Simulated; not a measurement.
# Relaxation around I on the As site in AlAs

I on the As site in AlAs, a crystal with space group F4̄3m: neutral, in a supercell of 54 atoms. The atoms were relaxed with r²SCAN.

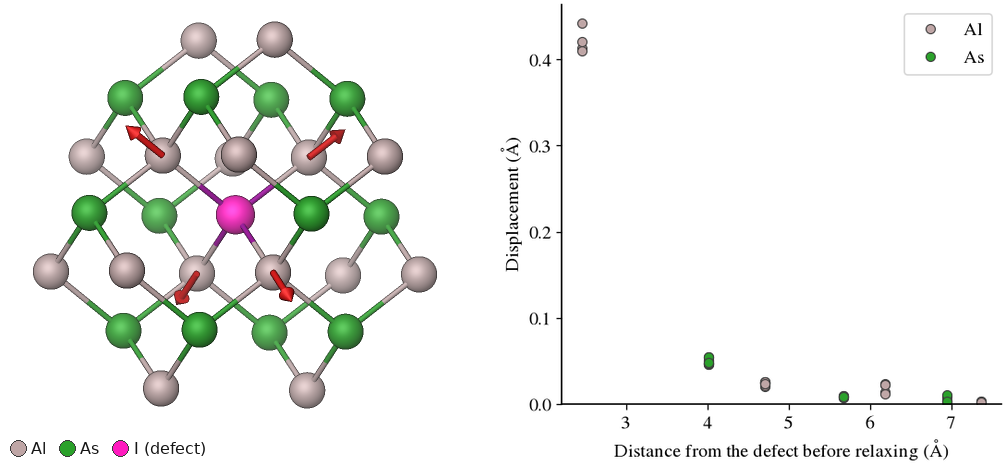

Left: the surroundings of the defect before relaxing, with arrows 3 times as long as the displacements. Right: how far each other atom moves.

The nearest neighbours of the I atom are four Al. Their distance from it grows from 2.46 to 2.88 Å on average. The largest displacement of another atom is 0.44 Å; beyond 6.0 Å, half the shortest distance between a defect and its periodic image, no atom moves by more than 0.03 Å.

Run time: 8.5 min on 4 threads of Arm Neoverse V2, shared host (relaxation of atoms, r2SCAN, Al27As26I, 54 atoms, k-mesh 2×2×2, cutoff 500 eV).
